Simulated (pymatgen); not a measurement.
# The Debye–Waller factor in a powder pattern: K₂SbF₅

K₂SbF₅, orthorhombic, space group Cmcm (No. 63), with a = 6.264 Å, b = 13.697 Å and c = 6.510 Å. The lines were computed for Mo Kα radiation (0.7107 Å) by kinematic theory, once with the atoms at rest and then with B factors that average 1.06 Å², 2.13 Å² and 4.25 Å². Each pattern is scaled to its strongest line; the right panel compares each line with its height for atoms at rest, relative to the line at the lowest angle.

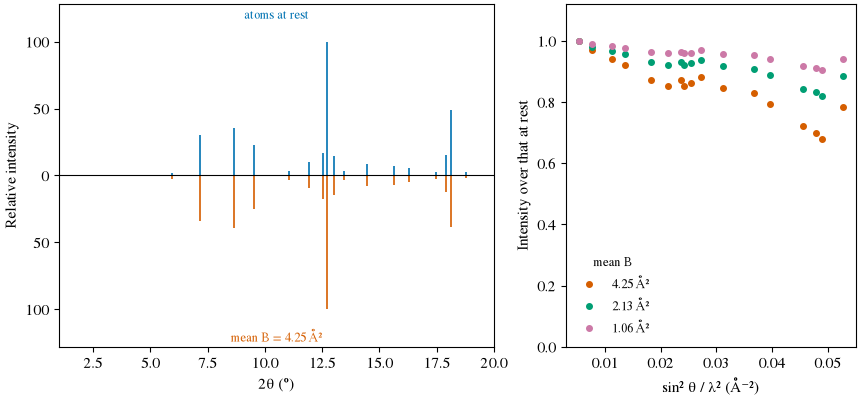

Thermal motion leaves every line where it is and weakens it by exp(−2B sin² θ/λ²), the more the higher the angle. (241) at 18.78°, the line at the highest angle that all runs share, keeps 78 % of its intensity when B averages 4.25 Å², measured against (020) at 5.95°. The formula with that mean B gives 67 %. The difference comes from the atoms' unlike B factors, which weigh differently in each line.

Measured cost of the runs behind these results (pymatgen, X-ray powder pattern, K2SbF5): 4 runs, 1.6 s each, on 1 thread of Arm Neoverse V1, shared host.
